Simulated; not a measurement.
# Optical absorption of RbCl by PBEsol, PBE and r²SCAN

RbCl in the cubic space group Fm3̄m, a = 6.548 Å. The same cell was run with PBEsol, PBE and r²SCAN on 10 × 10 × 10 k-points with the bands interpolated in between, for independent particles. The plot shows ε₂.

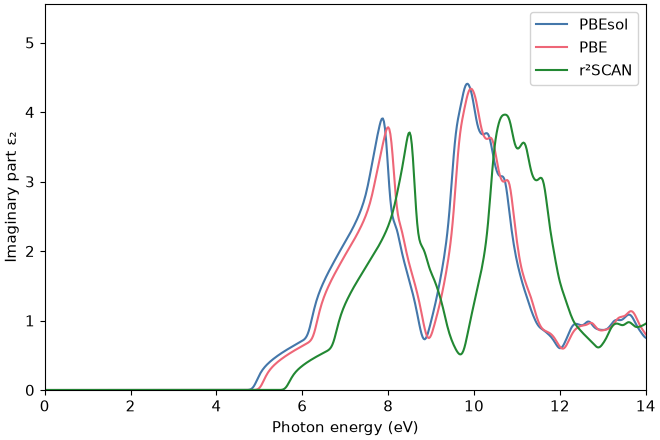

| functional | smallest vertical gap (eV) | ε∞ |
| --- | --- | --- |
| PBEsol | 4.89 | 2.65 |
| PBE | 5.05 | 2.60 |
| r²SCAN | 5.65 | 2.46 |

r²SCAN opens the widest vertical gap, 5.65 eV, 0.76 eV more than PBEsol, and has the lowest ε∞. No excitons are included, and in a crystal with so wide a gap they dominate the measured onset. Local fields are left out. All of these functionals as a rule give too small a gap.

Values given without a source come from calculations.

Run times and hardware (SCF, optical response and bands, RbCl, 2 atoms, k-mesh 6×6×6, dense mesh 10×10×10), all on 4 threads of Arm Neoverse V1, shared host:

| level | cutoff | wall time |
| --- | --- | --- |
| PBEsol | 420 eV | 6.1 s |
| r2SCAN | 500 eV | 14 s |
| PBE | 420 eV | 6 s |
